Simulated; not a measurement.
Redistribution: C5H10O + C4H10S → C5H10S + C4H10O

Species: C5H10O `OC1CCCC1`, singlet; C4H10S (1-butanethiol) `CCCCS`, singlet; C5H10S (cyclopentanethiol) `SC1CCCC1`, singlet; C4H10O (1-butanol) `CCCCO`, singlet. The partners trade OH for SH; both sit on C, so the bond types are kept.

Shapes, held fixed at every level: PBE0-D4/def2-TZVP. Flexible molecules stand in one conformer, not always the lowest. Programs: an electronic-structure code. The zero-point and thermal change to 298 K, harmonic and unscaled (PBE0-D4/def2-TZVP), is +1.0 kJ/mol.

**What was measured.** Tabulated heats of formation (CRC Handbook of Chemistry and Physics): C5H10O -242.5; C4H10S -88.0; C5H10S -48.1; C4H10O -274.9 kJ/mol, which give ΔH(298 K) = +7.5 kJ/mol.

```csv
level,kind,ΔH (kJ/mol),computed − measured
PBE-D4/def2-TZVPP,GGA,+6.7,-0.8
r2SCAN-D4/def2-TZVPP,meta-GGA,+7.5,0.0
wB97M-V/def2-TZVPP,range-separated hybrid,+7.1,-0.4
wB97X-V/def2-TZVPP,range-separated hybrid,+6.7,-0.8
MP2/def2-TZVPP,perturbation theory,+3.9,-3.6
CCSD(T)/def2-TZVPP,coupled cluster or CI,+5.7,-1.8
CCSD(T)/CBS estimate,coupled cluster or CI,+5.9,-1.6
```

All levels lie within 4 kJ/mol, near the uncertainty of the heats themselves, so they can't be ranked here. The CBS estimate extrapolates MP2 from def2-TZVPP and def2-QZVPP and adds CCSD(T) − MP2 in the triple-zeta set, cores frozen.

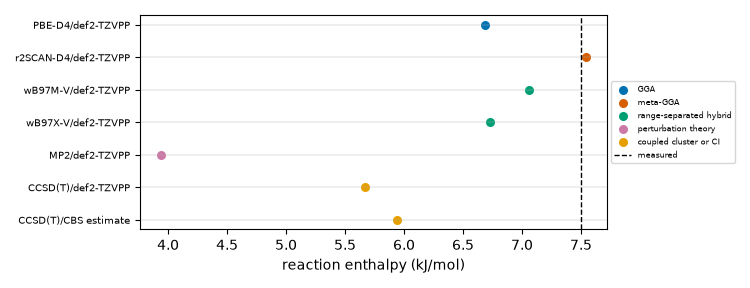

The values of the table, level by level.

Run times: 24 of the runs behind this (inputs of 15 to 16 atoms) took 3 s to 18 min of wall time each (median 8.5 s), on 2 to 4 threads of AMD EPYC 7R13 or Arm Neoverse V1, plus one NVIDIA H100 GPU for 12 of the runs. The hosts and some GPUs were shared, and the program was a development build.
